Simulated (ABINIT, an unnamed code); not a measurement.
## SiC (Moissanite): one start, several treatments of the self-energy

How much does the gap of SiC (Moissanite) depend on the approximation to the self-energy?

Method: PBE and many-body steps on it, plane waves, in ABINIT 10.8.3.

**The experiments to reproduce.**

- Gap 3.33 eV: band gap at cryogenic temperature; bulk crystal (literature value) (quoted in “Silicon carbide diodes for neutron detection”, 2020, arxiv:2009.14696).

Report form: the programs' logs are mostly left out.

## Step 1: Starting point

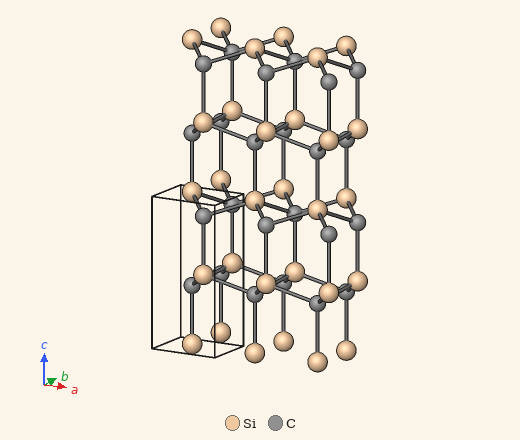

Start, viewed slightly off an axis; silicon light orange, carbon grey. 3×2×2 cells are drawn. Some periodic images of atoms are drawn too.

The cell and positions come from the Crystallography Open Database and are kept as given unless a step says otherwise.

## Step 2: Empty states on the mesh, 6×6×4 mesh, 553 bands

This step: ABINIT 10.8.3; DFT, PBE, plane waves, norm-conserving pseudopotentials.

The sums over transitions need many empty states on a uniform mesh; this step solves for them.

File run.abi:

```
acell 3*1.0 Angstrom
rprim 
  3.075999999976 0.000000000005 0.000000000000
  -1.537999999993 2.663894142018 0.000000000000
  0.000000000000 0.000000000000 5.048000000000
ntypat 2
znucl 14 6
natom 4
typat 1 1 2 2
xred 
  0.333333333333 0.666666666667 0.000000000000
  0.666666666667 0.333333333333 0.500000000000
  0.333333333333 0.666666666667 0.385000000000
  0.666666666667 0.333333333333 0.885000000000
pp_dirpath "pseudos"
pseudos "Si.upf, C.upf"
ecut 37
ngkpt 6 6 4
nshiftk 1
shiftk 0 0 0
kptopt 1
chksymbreak 0
irdden 1
istwfk *1
nband 553
prtvol 0
optdriver 6
gwr_task "HDIAGO"
paral_kgb 0
occopt 1
indata_prefix "in"
outdata_prefix "out"
tmpdata_prefix "tmp"
```

Launch:

```
OMP_NUM_THREADS=1 mpirun -n 4 abinit run.abi > log
```

Run time: 84 s. Hardware: 4 MPI ranks of Intel Xeon Platinum 8488C (Sapphire Rapids), shared host; peak memory 2.3 GiB.

This step gave:

```yaml
gap: 2.329 eV
k_of_the_valence_top: 0, 0, 0
k_of_the_conduction_bottom: 0.3333, 0.3333, 0
least_direct_gap: 4.083 eV
k_points_computed: 21
lowest_point_of_the_top_converged_band_above_the_valence_top: 296.1067 eV
```

On this mesh the gap is 2.329 eV.

The density comes from a self-consistent run that is not shown.

## Step 3: Screening, 6×6×4 mesh, 227 bands, screening to 247.6 eV

The RPA dielectric matrix is built and inverted for each q.

This step: RPA screening on PBE, plane waves, norm-conserving pseudopotentials.

run.abi, as its differences from that of step 2:

```diff
@@ -22,10 +22,11 @@
 chksymbreak 0
-irdden 1
 istwfk *1
-nband 553
-prtvol 0
-optdriver 6
-gwr_task "HDIAGO"
-paral_kgb 0
 occopt 1
+irdwfk 1
+optdriver 3
+nband 227
+ecuteps 9.1
+inclvkb 2
+awtr 1
+symchi 1
 indata_prefix "in"
```

The job ended after 6.6 min (4 MPI ranks; peak memory 2.6 GiB; 26 min of CPU time).

Numbers from this step:

```yaml
eps_infinity_with_local_fields_on_this_mesh_along_the_program_s_q_direction: 6.843
the_same_without_local_fields: 7.495
plasma_frequency: 23.09 eV
plane_waves_in_the_screening_matrix: 373
```

Local fields lower ε∞ by 9 %.

## Step 4: G0W0, Godby-Needs plasmon pole

The self-energy is evaluated for the states that the input lists, and the levels follow from it, in one-shot runs by the linearised quasiparticle equation.

This step: G0W0 on PBE, plane waves, norm-conserving pseudopotentials.

run.abi, as its differences from that of step 3:

```diff
@@ -25,8 +25,19 @@
 irdwfk 1
-optdriver 3
+optdriver 4
 nband 227
+gwcalctyp 0
+ecutsigx 37
+symsigma 1
+nkptgw 3
+kptgw 
+  0.0000000000 0.0000000000 0.0000000000
+  0.3333333333 0.3333333333 0.0000000000
+  0.5000000000 0.0000000000 0.0000000000
+bdgw 
+  6 10
+  7 10
+  7 10
 ecuteps 9.1
-inclvkb 2
-awtr 1
-symchi 1
+irdscr 1
+ppmodel 1
 indata_prefix "in"
```

Wall time 2 min (4 MPI ranks); peak memory 2.9 GiB.

Numbers from this step:

- G0W0 gap on the points computed: 3.048 eV
- starting gap on the mesh: 2.329 eV
- k of the valence top: 0, 0, 0
- k of the conduction bottom: 0.3333, 0.3333, 0
- Z at the valence top: 0.793
- Z at the conduction bottom: 0.825
- least direct G0W0 gap on the computed points: 5.035 eV

The gap on the mesh goes from 2.33 eV to 3.05 eV, a correction of +0.72 eV.

## Step 5: G0W0, Hybertsen-Louie plasmon pole

run.abi, as its differences from that of step 4:

```diff
@@ -41,3 +41,3 @@
 irdscr 1
-ppmodel 1
+ppmodel 2
 indata_prefix "in"
```

Wall time 2 min (4 MPI ranks); peak memory 2.8 GiB.

Numbers from this step:

| Item | Value |
| --- | --- |
| G0W0 gap on the points computed | 3.176 eV |
| starting gap on the mesh | 2.329 eV |
| k of the valence top | 0, 0, 0 |
| k of the conduction bottom | 0.3333, 0.3333, 0 |
| Z at the valence top | 0.816 |
| Z at the conduction bottom | 0.842 |
| least direct G0W0 gap on the computed points | 5.180 eV |

Against G0W0 in ABINIT (6×6×4 mesh, 227 bands, screening to 247.6 eV, Godby-Needs plasmon pole), the gap moves by +0.128 eV.

## Step 6: G0W0, Engel-Farid plasmon pole

run.abi, as its differences from that of step 5:

```diff
@@ -41,3 +41,3 @@
 irdscr 1
-ppmodel 2
+ppmodel 4
 indata_prefix "in"
```

Wall time 50 s (4 MPI ranks); peak memory 2.6 GiB; 3.4 min of CPU time.

This step gave:

* G0W0 gap on the points computed: 3.204 eV
* starting gap on the mesh: 2.329 eV
* k of the valence top: 0, 0, 0
* k of the conduction bottom: 0.3333, 0.3333, 0
* least direct G0W0 gap on the computed points: 5.173 eV

Against G0W0 in ABINIT (6×6×4 mesh, 227 bands, screening to 247.6 eV, Godby-Needs plasmon pole), the gap moves by +0.156 eV.

## Step 7: One-shot Hartree-Fock

This step: one-shot Hartree-Fock on PBE, plane waves, norm-conserving pseudopotentials.

run.abi, as its differences from that of step 6:

```diff
@@ -26,4 +26,4 @@
 optdriver 4
-nband 227
-gwcalctyp 0
+nband 12
+gwcalctyp 5
 ecutsigx 37
@@ -39,5 +39,4 @@
   7 10
-ecuteps 9.1
-irdscr 1
-ppmodel 4
+ixc_sigma 40
+fftgw 31
 indata_prefix "in"
```

Wall time 2.8 s (4 MPI ranks); peak memory 0.16 GiB; 10 s of CPU time.

This step gave:

```
quasiparticle gap on the points computed              : 9.036 eV
starting gap on the mesh                              : 2.329 eV
k of the valence top                                  : 0, 0, 0
k of the conduction bottom                            : 0.3333, 0.3333, 0
least direct quasiparticle gap on the computed points : 11.77 eV
```

Against G0W0 in ABINIT (6×6×4 mesh, 227 bands, screening to 247.6 eV, Godby-Needs plasmon pole), the gap moves by +5.988 eV.

## Step 8: Screening, 6×6×4 mesh, 227 bands, screening to 247.6 eV

This step: RPA screening on PBE, plane waves, norm-conserving pseudopotentials.

run.abi, as its differences from that of step 7:

```diff
@@ -25,18 +25,14 @@
 irdwfk 1
-optdriver 4
-nband 12
-gwcalctyp 5
-ecutsigx 37
-symsigma 1
-nkptgw 3
-kptgw 
-  0.0000000000 0.0000000000 0.0000000000
-  0.3333333333 0.3333333333 0.0000000000
-  0.5000000000 0.0000000000 0.0000000000
-bdgw 
-  6 10
-  7 10
-  7 10
-ixc_sigma 40
-fftgw 31
+optdriver 3
+nband 227
+ecuteps 9.1
+inclvkb 2
+awtr 1
+symchi 1
+gwcalctyp 2
+nfreqre 16
+freqremax 40 eV
+nfreqim 8
+spmeth 1
+nomegasf 120
 indata_prefix "in"
```

The job ended after 16 min (4 MPI ranks; peak memory 3.1 GiB; 63 min of CPU time).

This step gave:

| Property | Result |
| --- | --- |
| ε∞ with local fields, on this mesh, along the program's q direction | 6.934 |
| the same without local fields | 7.599 |
| plasma frequency | 23.09 eV |
| plane waves in the screening matrix | 373 |

## Step 9: G0W0, contour deformation

This step: G0W0 on PBE, plane waves, norm-conserving pseudopotentials.

run.abi, as its differences from that of step 8:

```diff
@@ -25,14 +25,19 @@
 irdwfk 1
-optdriver 3
+optdriver 4
 nband 227
+gwcalctyp 2
+ecutsigx 37
+symsigma 1
+nkptgw 3
+kptgw 
+  0.0000000000 0.0000000000 0.0000000000
+  0.3333333333 0.3333333333 0.0000000000
+  0.5000000000 0.0000000000 0.0000000000
+bdgw 
+  6 10
+  7 10
+  7 10
 ecuteps 9.1
-inclvkb 2
-awtr 1
-symchi 1
-gwcalctyp 2
-nfreqre 16
-freqremax 40 eV
-nfreqim 8
-spmeth 1
-nomegasf 120
+irdscr 1
+gwmem 01
 indata_prefix "in"
```

Wall time 1.7 min (4 MPI ranks); peak memory 2.5 GiB; 6.8 min of CPU time.

Numbers from this step:

```
G0W0 gap on the points computed              : 3.113 eV
starting gap on the mesh                     : 2.329 eV
k of the valence top                         : 0, 0, 0
k of the conduction bottom                   : 0.3333, 0.3333, 0
least direct G0W0 gap on the computed points : 5.082 eV
```

Against G0W0 in ABINIT (6×6×4 mesh, 227 bands, screening to 247.6 eV, Godby-Needs plasmon pole), the gap moves by +0.065 eV.

## Step 10: Side by side

Times are wall times on 4 MPI ranks of Intel Xeon Platinum 8488C (Sapphire Rapids), shared host, good to a factor of about two. A run's time includes the screening step that it read.

```
                               run   mesh  bands  screening cutoff (eV)  DFT gap (eV)  gap on the mesh (eV)  direct (eV)  ε∞ used     time
    G0W0, Godby-Needs plasmon pole  6×6×4    227                  247.6         2.329                 3.048        5.035     6.84  8.6 min
G0W0, Hybertsen-Louie plasmon pole  6×6×4    227                  247.6         2.329                 3.176        5.180     6.84  8.6 min
    G0W0, Engel-Farid plasmon pole  6×6×4    227                  247.6         2.329                 3.204        5.173     6.84  7.4 min
             one-shot Hartree-Fock  6×6×4      -                      -         2.329                 9.036       11.771        -    2.8 s
         G0W0, contour deformation  6×6×4    227                  247.6         2.329                 3.113        5.082     6.93   17 min
```

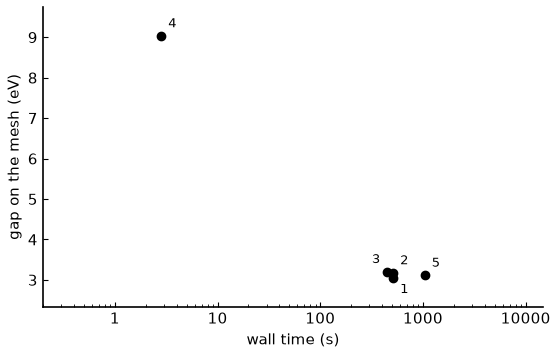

Result against wall time. Points are numbered: 1 G0W0, Godby-Needs plasmon ; 2 G0W0, Hybertsen-Louie plas; 3 G0W0, Engel-Farid plasmon ; 4 one-shot Hartree-Fock; 5 G0W0, contour deformation.

## Step 11: Results

```yaml
g0w0_godby_needs_plasmon_pole: 3.048 eV
g0w0_hybertsen_louie_plasmon_pole: 3.176 eV
g0w0_engel_farid_plasmon_pole: 3.204 eV
one_shot_hartree_fock: 9.036 eV
g0w0_contour_deformation: 3.113 eV
known_limits: not at the basis limit
```

**Reading.** G0W0, Hybertsen-Louie plasmon pole: +0.128 eV against G0W0, Godby-Needs plasmon pole. G0W0, Engel-Farid plasmon pole: +0.156 eV against G0W0, Godby-Needs plasmon pole. One-shot Hartree-Fock: +5.988 eV against G0W0, Godby-Needs plasmon pole. G0W0, contour deformation: +0.065 eV against G0W0, Godby-Needs plasmon pole. Bare exchange alone opens the gap to 9.04 eV; against G0W0, correlation takes back 5.99 eV. Against experiment, by G0W0, Godby-Needs plasmon pole: the gap of 3.05 eV lies −0.28 eV from the measured 3.33 eV (kind not stated, quoted 2020). These are gaps on the mesh, at modest bands and cutoff. The calculation has static nuclei and no excitons; a measured gap holds zero-point and thermal motion, which mostly lowers it. Bands and cutoff are finite, so the gap is not at the basis limit. The miss can reach some tenths of an eV and take either sign; the mesh is an error of its own. In the G0W0 runs levels were corrected at 3 k points alone, so a gap called «on the mesh» is the least over those, and an edge elsewhere would be missed.

[Paths, hosts, dates, memory and timing lines, banners, echoed tables and standing remarks are left out of the program output.]

[Logs are printed without paths, hosts, clocks, repeated set-up lines and the standing remarks that a program may print on its own settings, such as how far it seeks lower states.]

[Runs of the session that timed out or met a known fault of the program may be left out.]

[Hosts, paths, dates, database ids (printed as entryN), source tags and the programs' standing remarks are cut or masked in the printed files.]

[G0W0 gaps are taken among the corrected bands and points alone; a level outside them can change the order at an edge.]

[Where the unnamed code stands beside ABINIT at settings called matched, ABINIT's density can come from a denser mesh and the files from another edition; pairs whose starting gaps differed by over 0.03 eV were left out, so agreement reads better than it is.]
